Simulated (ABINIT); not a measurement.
System: Te, space group P3_121 (No. 152).

Structure:
```xyz
3
Lattice="4.4540 0.0000 0.0000 -2.2270 3.8573 0.0000 0.0000 0.0000 5.9240" Properties=species:S:1:pos:R:3 pbc="T T T"
Te    1.6279    2.8197    0.0000
Te   -0.5991    1.0376    3.9493
Te    1.1981    0.0000    1.9747
```

Calculation (ABINIT 10.8.3): plane-wave DFT, no spin polarisation; energies at scaled volumes of the given cell, shape and fractions fixed, counted from the fit's minimum, third-order Birch-Murnaghan fit. Level: LDA.

k mesh 7×7×5; occupations Fermi–Dirac; smearing width 0.05 eV; potentials JTH PAW LDA v2.0; wave cutoff 272.1 eV; program settings ecut fine grid 544.228 eV.

Predict the energy and pressure against volume. The volume takes the values 31.89, 32.57, 33.25, 33.93, 34.60, 35.28, 35.96 Å³/atom.

A third-order Birch–Murnaghan fit gives V0 = 32.70 Å³/atom, B0 = 55.1 GPa and B′ = 4.7. The energy is 3.60 meV/atom at volume 31.89 Å³/atom and 46.80 meV/atom at 35.96 Å³/atom; the lowest computed point is at volume 32.57 Å³/atom (0.09 meV/atom). The pressure falls from 1.41 GPa at volume 31.89 Å³/atom to −4.24 GPa at 35.96 Å³/atom, and changes sign near 32.67 Å³/atom.

```json
{"volume (Å³/atom)": "31.89", "energy (meV/atom)": "3.60", "pressure (GPa)": "1.41"}
{"volume (Å³/atom)": "32.57", "energy (meV/atom)": "0.09", "pressure (GPa)": "0.17"}
{"volume (Å³/atom)": "33.25", "energy (meV/atom)": "1.53", "pressure (GPa)": "-0.93"}
{"volume (Å³/atom)": "33.93", "energy (meV/atom)": "7.40", "pressure (GPa)": "-1.91"}
{"volume (Å³/atom)": "34.60", "energy (meV/atom)": "17.17", "pressure (GPa)": "-2.78"}
{"volume (Å³/atom)": "35.28", "energy (meV/atom)": "30.43", "pressure (GPa)": "-3.56"}
{"volume (Å³/atom)": "35.96", "energy (meV/atom)": "46.80", "pressure (GPa)": "-4.24"}
```

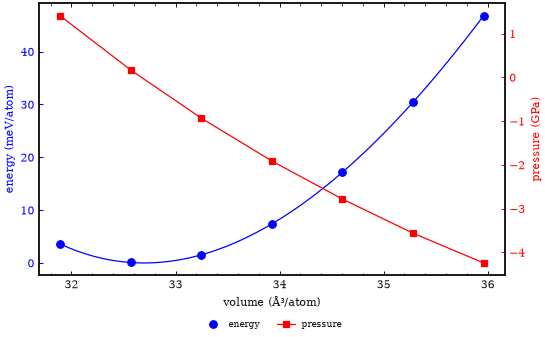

Keep in mind: pressures at fixed basis lie under the slope of the energies; shape and atomic fractions are frozen while scaling, which makes layered, chain and framework solids too stiff.

Time and hardware: the LDA equation of state behind this (3 atoms in its input) took 54 s (wall time) on one thread of Arm Neoverse V2. Command: `abinit run.abi > log 2>&1`. The host was shared, so the time is rough.
